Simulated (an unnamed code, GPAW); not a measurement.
# Accuracy in the optics of NaNiCl3 (model structure)

Aim: to see which settings the spectrum of NaNiCl3 (model structure) depends on. The cell was made here by substitution or stacking, whether or not such a phase is known. It was built so: All F replaced by Cl and K replaced by Na in the Pm-3m structure of KNiF3. The cell is first relaxed with the unnamed code.

Calculated with GPAW 26.7.0; DFT, RPBE, plane-wave PAW (GPAW data sets), scalar-relativistic, RPA, optical limit.

## (1) Starting point

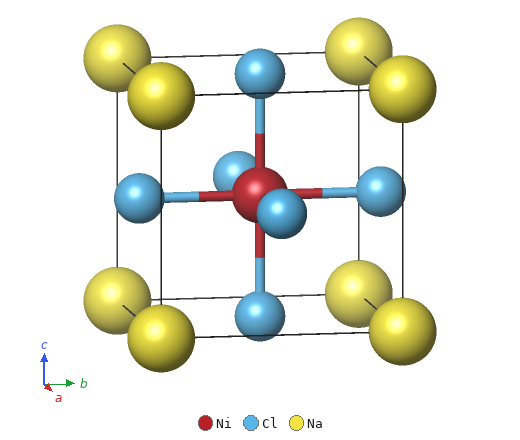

The cell as given, slightly off an axis (nickel red, chlorine blue, sodium yellow). Some periodic images of atoms are drawn too.

Structure file:

```cif
data_structure
_symmetry_space_group_name_H-M 'P 1'
_symmetry_Int_Tables_number 1
_cell_length_a 4.7084
_cell_length_b 4.7084
_cell_length_c 4.7084
_cell_angle_alpha 90.000
_cell_angle_beta 90.000
_cell_angle_gamma 90.000
_cell_volume 104.38
loop_
_atom_site_label
_atom_site_type_symbol
_atom_site_fract_x
_atom_site_fract_y
_atom_site_fract_z
_atom_site_occupancy
Ni1 Ni 0.50000 0.50000 0.50000 1
Cl2 Cl 0.50000 0.00000 0.50000 1
Cl3 Cl 0.00000 0.50000 0.50000 1
Cl4 Cl 0.50000 0.50000 0.00000 1
Na5 Na 0.00000 0.00000 0.00000 1
```

## (2) Relaxation

The structure was built or cut out here, so it is relaxed before any spectrum is computed.

This step: DFT, RPBE, plane-wave PAW, default files, scalar-relativistic, relaxation (unnamed code).

input.yaml

```yaml
crystal:
  lattice:
    - [4.70843373, 0.0, 0.0]
    - [0.0, 4.70843373, 0.0]
    - [0.0, 0.0, 4.70843373]
  atoms:
    - { symbol: Ni, position: [0.5, 0.5, 0.5], spin: 1.0 }
    - { symbol: Cl, position: [0.5, 0.0, 0.5] }
    - { symbol: Cl, position: [0.0, 0.5, 0.5] }
    - { symbol: Cl, position: [0.5, 0.5, 0.0] }
    - { symbol: Na, position: [0.0, 0.0, 0.0] }
magnetization:
  spin_polarized: true
kpoints:
  mp_grid: { grid: [5, 5, 5] }
scf:
  occupations: { method: fermi_dirac, width: 0.05 }
hamiltonian:
  xc: rpbe
output:
  forces: true
  stress: true
relax:
  f_tol: 0.02
  max_steps: 50
  cell: {}
```

Command:

```sh
$ dft run input.yaml --threads 1 --pin off --max-ram 4096MiB --backend cpu --events-out ev --progress --plain --runs-dir out
```

Numbers of over 12 decimals in the logs are rounded to 6 here.

The log of the run:

```text
Engine: dft, x86_64-unknown-linux-gnu
Pseudopotentials: kind: paw
Pseudopotential: Ni, paw, valence charge 18, recommended cutoff 420 eV (normal), Ni.paw
Pseudopotential: Cl, paw, valence charge 7, recommended cutoff 420 eV (normal), Cl.paw
Pseudopotential: Na, paw, valence charge 9, recommended cutoff 420 eV (normal), Na.paw
Functional definition: RPBE
[...]
cell:  # Å, volume = 112.8453 Å³
    - [4.832381, 0, 0]
    - [0, 4.832381, 0]
    - [0, 0, 4.832381]
  atoms:
    - { symbol: Ni, position: [0.5, 0.5, 0.5] }
    - { symbol: Cl, position: [0.5, 0, 0.5] }
    - { symbol: Cl, position: [0, 0.5, 0.5] }
    - { symbol: Cl, position: [0.5, 0.5, 0] }
    - { symbol: Na, position: [0, 0, 0] }
[key lines of the parts left out:]
SCF converged after 19 iterations
Magnetization: 1.1635 μB (24.5818 up, 23.4182 down)
Free energy (F): -10588.249281 eV
Fermi energy:    3.924474 eV
P = ⅓ Tr σ = -0.0340 GPa (-0.340 kbar)
```

It took 13 s on 1 thread of Intel Xeon 6975P-C (Granite Rapids), shared host; peak memory 0.47 GiB.

Step by step:

| step | energy less that of the first step (eV) | largest force component (eV/Å) | pressure (GPa) | volume (Å³) |
| --- | --- | --- | --- | --- |
| 1 | 0.0000 | 0.0000 | 2.98 | 104.38 |
| 2 | -0.0502 | 0.0000 | 1.68 | 107.93 |
| 3 | -0.0742 | 0.0000 | -0.03 | 112.85 |
| 4* | -0.0752 | 0.0000 | -0.03 | 112.85 |

Relaxation steps marked * repeat the geometry before them on a plane-wave basis chosen anew for their cell, so energy and pressure can jump there.

The run keeps the 48 symmetry operations that it works with, so distortions that break them were not tested.

| conventional cell, symmetrised | before | after | change |
| --- | --- | --- | --- |
| a (Å) | 4.708 | 4.832 | +2.6 % |
| b (Å) | 4.708 | 4.832 | +2.6 % |
| c (Å) | 4.708 | 4.832 | +2.6 % |
| volume (Å³/atom) | 20.88 | 22.57 | +8.1 % |

The relaxed structure:

```xyz
5
Lattice="4.8324 0.0000 0.0000 0.0000 4.8324 0.0000 0.0000 0.0000 4.8324" Properties=species:S:1:pos:R:3 pbc="T T T"
Ni    2.4162    2.4162    2.4162
Cl    2.4162    0.0000    2.4162
Cl    0.0000    2.4162    2.4162
Cl    2.4162    2.4162    0.0000
Na    0.0000    0.0000    0.0000
```

The relaxation ends with a pressure of -0.03 GPa.

## (3) Ground state

The self-consistent density comes first; it also tells whether there is a gap, which decides the occupations and the need for a Drude term.

This step: DFT, RPBE, plane-wave PAW (GPAW data sets), scalar-relativistic, ground state (GPAW 26.7.0).

gs.py

```python
from ase import Atoms
from ase.dft.bandgap import bandgap
from gpaw import GPAW, PW, FermiDirac

atoms = Atoms(['Ni', 'Cl', 'Cl', 'Cl', 'Na'],
              cell=[[4.832380798900, 0.000000000000, 0.000000000000],
                    [0.000000000000, 4.832380798900, 0.000000000000],
                    [0.000000000000, 0.000000000000, 4.832380798900]],
              scaled_positions=[[0.500000000000, 0.500000000000, 0.500000000000],
                                [0.500000000000, 1.000000000000, 0.500000000000],
                                [1.000000000000, 0.500000000000, 0.500000000000],
                                [0.500000000000, 0.500000000000, 1.000000000000],
                                [0.000000000000, 0.000000000000, 1.000000000000]],
              pbc=[True, True, True])
atoms.set_initial_magnetic_moments([1.0, 0.0, 0.0, 0.0, 0.0])
atoms.calc = GPAW(mode=PW(400), xc='RPBE', kpts={'size': (5, 5, 5), 'gamma': True},
                  occupations=FermiDirac(0.05), maxiter=150, txt='gs.txt')
print('energy (eV)', atoms.get_potential_energy())
print('Fermi level (eV)', atoms.calc.get_fermi_level())
print('valence electrons', atoms.calc.get_number_of_electrons())
print('gap (eV)', bandgap(atoms.calc, output=None)[0])
print('direct gap (eV)', bandgap(atoms.calc, direct=True, output=None)[0])
print('moments', atoms.get_magnetic_moments().round(3).tolist())
atoms.calc.write('gs.gpw')
```

Command:

```sh
$ OMP_NUM_THREADS=1 python gs.py
```

The log of the run:

```text
__  _  _
 | _ |_)|_||  |
 |__||  | ||/\| - 26.7.0

Versions:
  Python: 3.12.14
  ASE:    3.29.0
  Numpy:  2.5.5
  Scipy:  1.18.1
  Libxc:  7.0.0

Input parameters:
  mode=PW(ecut=400.0),
  kpts=MonkhorstPack(size=(5, 5, 5), gamma=True),
  maxiter=150,
  occupations=Occupations(name='fermi-dirac', width=0.05, fixmagmom=False),
  xc=XC(name='RPBE')

Diagonalizing LCAO Hamiltonian
Converting LCAO to pw mode
[...]
|         16 |         0.184 |     1.000 |         0.530 |     1.000 |
[...]
|         29 |        12.857 |     0.000 |        12.865 |     0.000 |
|         30 |        12.857 |     0.000 |        12.865 |     0.000 |

No gap
No difference between direct/indirect transitions

--- standard output ---
energy (eV) -17.251201
Fermi level (eV) 2.073540
valence electrons 44.0
gap (eV) 0.0
direct gap (eV) 0.0
moments [1.0, 0.026, 0.026, 0.026, -0.0]
[key lines of the parts left out:]
Converged in 14 steps
Free energy:     -17.256763
dipole moment: (-22.598562, -22.598562, -22.598562)  # |e|*Ang
```

This step gave:

- energy: -17.25 eV
- Fermi energy: 2.074 eV
- electrons: 44
- site moments: 1, 0.026, 0.026, 0.026, 0 μB

There are states at the Fermi level within the smearing, so the occupations stay smeared and the carriers get a Drude term.

## (4) Bands for the response

The response needs many more empty bands than the density does.

This step: DFT, RPBE, plane-wave PAW (GPAW data sets), scalar-relativistic, bands at fixed density (GPAW 26.7.0).

nscf.py

```python
from ase.dft.bandgap import bandgap
from gpaw import GPAW, FermiDirac

calc = GPAW('gs.gpw').fixed_density(kpts={'size': (8, 8, 8), 'gamma': True}, nbands=66, convergence={'bands': 60},
                                    occupations=FermiDirac(0.05), txt='nscf.txt')
print('gap (eV)', bandgap(calc, output=None)[0])
print('direct gap (eV)', bandgap(calc, direct=True, output=None)[0])
print('top band over the Fermi level (eV)', min(calc.get_eigenvalues(kpt=k)[59] for k in range(len(calc.get_ibz_k_points()))) - calc.get_fermi_level())
calc.write('full.gpw', mode='all')
```

Command:

```sh
$ OMP_NUM_THREADS=1 python nscf.py
```

The log of the run:

```text
Diagonalizing LCAO Hamiltonian
Converting LCAO to pw mode
convergence criteria:
- Maximum integral of absolute [eigenst]ate change: 4e-08 eV^2 / valence electron
maximum number of iterations: 150

SCF iterations
|iter     |      energy | eigst |  dens |  magmom |
|iter:   1||             | +3.20 |       |  +1.1632|
|iter:   2||             | +2.20 |       |  +1.1632|
|iter:   3||             | +1.24 |       |  +1.1632|
[...]
|iter:  17||             | -6.90 |       |  +1.1632|
|iter:  18||             | -7.19 |       |  +1.1632|
|iter:  19||             | -7.47c|       |  +1.1632|
SCF steps: 19
  __  _  _
 | _ |_)|_||  |
 |__||  | ||/\| - 26.7.0

Versions:
  Python: 3.12.14
  ASE:    3.29.0
  Numpy:  2.5.5
  Scipy:  1.18.1
  Libxc:  7.0.0

Input parameters:
  mode=PW(ecut=400.0),
  convergence={'bands': 60},
  gpts=array([24, 24, 24]),
  kpts=MonkhorstPack(size=(8, 8, 8), gamma=True),
  maxiter=150,
  nbands=66,
  occupations=Occupations(name='fermi-dirac', width=0.05, fixmagmom=False),
  parallel={},
  xc=XC(name='RPBE')

--- standard output ---
gap (eV) 0.0
direct gap (eV) 0.0
top band over the Fermi level (eV) 23.757578
```

## (5) Dielectric function, RPA

Transitions between filled and empty bands, summed over the zone, give the optical response, so mesh, band count and broadening shape it.

The induced potential is part of this response.

This step: DFT, RPBE, plane-wave PAW (GPAW data sets), scalar-relativistic, RPA, optical limit (GPAW 26.7.0).

df.py

```python
from gpaw.response.df import DielectricFunction

df = DielectricFunction('full.gpw', frequencies={'type': 'nonlinear', 'domega0': 0.03, 'omega2': 8},
                        ecut=50,
                        eta=0.1,
                        nbands=60,
                        rate=0.1,
                        txt='df.txt')
for direction in ['x']:
    df.get_dielectric_function(xc='RPA', direction=direction, filename=f'df_{direction}.csv')
```

Command:

```sh
$ OMP_NUM_THREADS=1 python df.py
```

The log of the run:

```text
Using integrator: PointIntegrator
NonLinearFrequencyDescriptor(from 0.000 to 90.926 eV, 532 points)
Nonperiodic BCs:  [False False False]
Using integrator: PointIntegrator
NonLinearFrequencyDescriptor(from 0.000 to 90.926 eV, 532 points)
Nonperiodic BCs:  [False False False]
Using integrator: PointIntegrator

Calculating chi0 body with:
    Ground state adapter containing:
    Number of spins: 2
    Number of kpoints: 512
    Number of irreducible kpoints: 35
    Number of completely occupied states: 18
    Number of partially occupied states: 23

[...]
Integral kind: spectral function wings

Calculating drude chi0 with:
    Number of frequency points:532
    Plasma frequency decay rate: 0.1 eV

    Ground state adapter containing:
    Number of spins: 2
    Number of kpoints: 512
    Number of irreducible kpoints: 35
    Number of completely occupied states: 18
    Number of partially occupied states: 23

Symmetries of q_c:
    Direct symmetries (Uq -> q): 48
    Indirect symmetries (TUq -> q): 0
In total 48 allowed symmetries.

35 groups of equivalent kpoints. 93.1640625% reduction.

Integral kind: intraband
Plasma frequency:
[[2.4-0.j 0. +0.j 0. +0.j]
 [0. +0.j 2.4-0.j 0. +0.j]
 [0. +0.j 0. +0.j 2.4-0.j]]
```

The Im ε, E ∥ x has structure finer than the step of the table below, so its rows give means over 2 eV, whole bins alone (the curve runs from 0.305 to 23.7 eV). Peaks (eV: height): 4.0: 1.72, 4.5: 1.85, 5.8: 1.71, 9.0: 2.55, 10.5: 2.83.

Sum at mesh points, not converged in k. Table of Im ε, E ∥ x by photon energy; means over each step:

| photon energy (eV) | Im ε, E ∥ x |
| --- | --- |
| 2 | 1.27 |
| 4 | 1.10 |
| 6 | 1.29 |
| 8 | 1.77 |
| 10 | 2.52 |
| 12 | 1.80 |
| 14 | 1.16 |
| 16 | 1.08 |
| 18 | 0.817 |
| 20 | 0.545 |
| 22 | 0.500 |

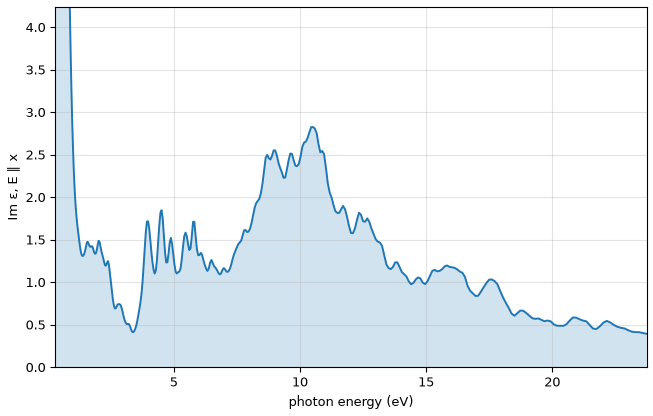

Im ε, E ∥ x against photon energy.

## (6) Fewer bands

Transitions reach only as high as the empty bands summed, and the bands left out also lower the static response.

df.py, as its differences from that of step 5:

```diff
@@ -5,3 +5,3 @@
                         eta=0.1,
-                        nbands=60,
+                        nbands=34,
                         rate=0.1,
```

Command:

```sh
$ OMP_NUM_THREADS=1 python df.py
```

The log of the run:

```text
Using integrator: PointIntegrator
NonLinearFrequencyDescriptor(from 0.000 to 77.231 eV, 516 points)
Nonperiodic BCs:  [False False False]
Using integrator: PointIntegrator
NonLinearFrequencyDescriptor(from 0.000 to 77.231 eV, 516 points)
Nonperiodic BCs:  [False False False]
Using integrator: PointIntegrator

Calculating chi0 body with:
    Ground state adapter containing:
    Number of spins: 2
    Number of kpoints: 512
    Number of irreducible kpoints: 35
    Number of completely occupied states: 18
    Number of partially occupied states: 23

[...]
Integral kind: spectral function wings

Calculating drude chi0 with:
    Number of frequency points:516
    Plasma frequency decay rate: 0.1 eV

    Ground state adapter containing:
    Number of spins: 2
    Number of kpoints: 512
    Number of irreducible kpoints: 35
    Number of completely occupied states: 18
    Number of partially occupied states: 23

Symmetries of q_c:
    Direct symmetries (Uq -> q): 48
    Indirect symmetries (TUq -> q): 0
In total 48 allowed symmetries.

35 groups of equivalent kpoints. 93.1640625% reduction.

Integral kind: intraband
Plasma frequency:
[[2.4-0.j 0. +0.j 0. +0.j]
 [0. +0.j 2.4-0.j 0. +0.j]
 [0. +0.j 0. +0.j 2.4-0.j]]
```

Read-outs, printed or worked out from the files:

```
centre of weight of the strongest loss peak in the window : 1.606 eV
```

The runs together. Table of Im ε by photon energy; read off at these points:

| photon energy (eV) | base run | fewer bands |
| --- | --- | --- |
| 1.0 | 2.64 | 2.64 |
| 2.0 | 1.46 | 1.45 |
| 3.0 | 0.614 | 0.607 |
| 4.0 | 1.68 | 1.66 |
| 4.5 | 1.84 | 1.81 |
| 5.0 | 1.28 | 1.27 |
| 5.8 | 1.71 | 1.71 |
| 6.0 | 1.32 | 1.32 |
| 7.0 | 1.16 | 1.16 |
| 8.0 | 1.62 | - |
| 9.0 | 2.55 | - |
| 10.0 | 2.45 | - |
| 10.5 | 2.83 | - |
| 11.0 | 2.41 | - |
| 12.0 | 1.60 | - |
| 12.3 | 1.77 | - |
| 13.0 | 1.51 | - |
| 14.0 | 1.15 | - |
| 15.0 | 0.991 | - |
| 16.0 | 1.18 | - |
| 17.0 | 0.839 | - |
| 18.0 | 0.855 | - |
| 19.0 | 0.630 | - |
| 20.0 | 0.522 | - |
| 21.0 | 0.576 | - |
| 22.0 | 0.517 | - |
| 23.0 | 0.436 | - |

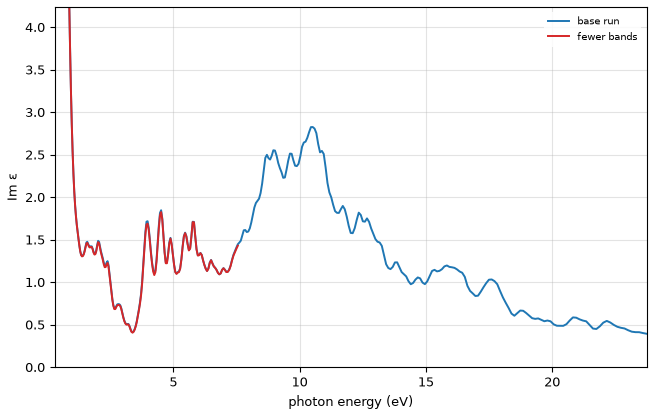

Im ε, plotted against photon energy.

## (7) Broadening, 0.02 eV

The broadening is typed; it stands in for lifetimes and for the finite mesh, and it sets peak heights.

df.py, as its differences from that of step 6:

```diff
@@ -4,4 +4,4 @@
                         ecut=50,
-                        eta=0.1,
-                        nbands=34,
+                        eta=0.02,
+                        nbands=60,
                         rate=0.1,
```

Command:

```sh
$ OMP_NUM_THREADS=1 python df.py
```

The log of the run:

```text
Using integrator: PointIntegrator
NonLinearFrequencyDescriptor(from 0.000 to 90.926 eV, 532 points)
Nonperiodic BCs:  [False False False]
Using integrator: PointIntegrator
NonLinearFrequencyDescriptor(from 0.000 to 90.926 eV, 532 points)
Nonperiodic BCs:  [False False False]
Using integrator: PointIntegrator

Calculating chi0 body with:
    Ground state adapter containing:
    Number of spins: 2
    Number of kpoints: 512
    Number of irreducible kpoints: 35
    Number of completely occupied states: 18
    Number of partially occupied states: 23

[...]
Integral kind: spectral function wings

Calculating drude chi0 with:
    Number of frequency points:532
    Plasma frequency decay rate: 0.1 eV

    Ground state adapter containing:
    Number of spins: 2
    Number of kpoints: 512
    Number of irreducible kpoints: 35
    Number of completely occupied states: 18
    Number of partially occupied states: 23

Symmetries of q_c:
    Direct symmetries (Uq -> q): 48
    Indirect symmetries (TUq -> q): 0
In total 48 allowed symmetries.

35 groups of equivalent kpoints. 93.1640625% reduction.

Integral kind: intraband
Plasma frequency:
[[2.4-0.j 0. +0.j 0. +0.j]
 [0. +0.j 2.4-0.j 0. +0.j]
 [0. +0.j 0. +0.j 2.4-0.j]]
```

This step gave:

- centre of weight of the strongest loss peak in the window: 19.25 eV

The Im ε has structure finer than the step of the table below, so its rows give means over 1 eV, whole bins alone (the curve runs from 0.305 to 23.7 eV). Peaks (eV: height): base run 4.0: 1.72, 4.5: 1.85, 5.8: 1.71, 9.0: 2.55, 10.5: 2.83; broadening, 0.02 eV 0.5: 22.4, 0.6: 19.3, 10.4: 3.11.

The runs together. The Im ε by photon energy; means over each step:

| photon energy (eV) | base run | broadening, 0.02 eV |
| --- | --- | --- |
| 1 | 4.81 | 5.07 |
| 2 | 1.35 | 1.42 |
| 3 | 0.616 | 0.523 |
| 4 | 1.23 | 1.27 |
| 5 | 1.36 | 1.39 |
| 6 | 1.37 | 1.38 |
| 7 | 1.19 | 1.15 |
| 8 | 1.71 | 1.70 |
| 9 | 2.39 | 2.45 |
| 10 | 2.55 | 2.62 |
| 11 | 2.33 | 2.38 |
| 12 | 1.75 | 1.76 |
| 13 | 1.52 | 1.53 |
| 14 | 1.12 | 1.10 |
| 15 | 1.06 | 1.05 |
| 16 | 1.16 | 1.18 |
| 17 | 0.926 | 0.913 |
| 18 | 0.847 | 0.856 |
| 19 | 0.615 | 0.609 |
| 20 | 0.520 | 0.508 |
| 21 | 0.548 | 0.556 |
| 22 | 0.497 | 0.494 |
| 23 | 0.440 | 0.434 |

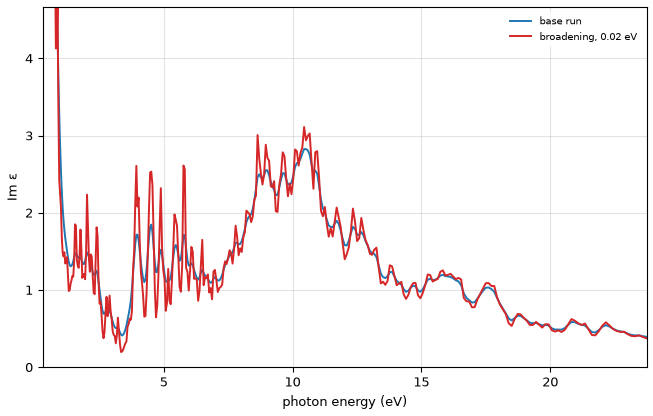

Im ε against photon energy.

(Part 1 of 2 ends here.)

[Machine, clock and banner lines and Python warnings are left out of the logs.]

[Logs are printed without paths, hosts, clocks, repeated set-up lines and the standing remarks that a program may print on its own settings, such as how far it seeks lower states.]

[Hosts, paths, dates, database ids (printed as entryN), source tags and the programs' standing remarks are cut or masked in the printed files.]
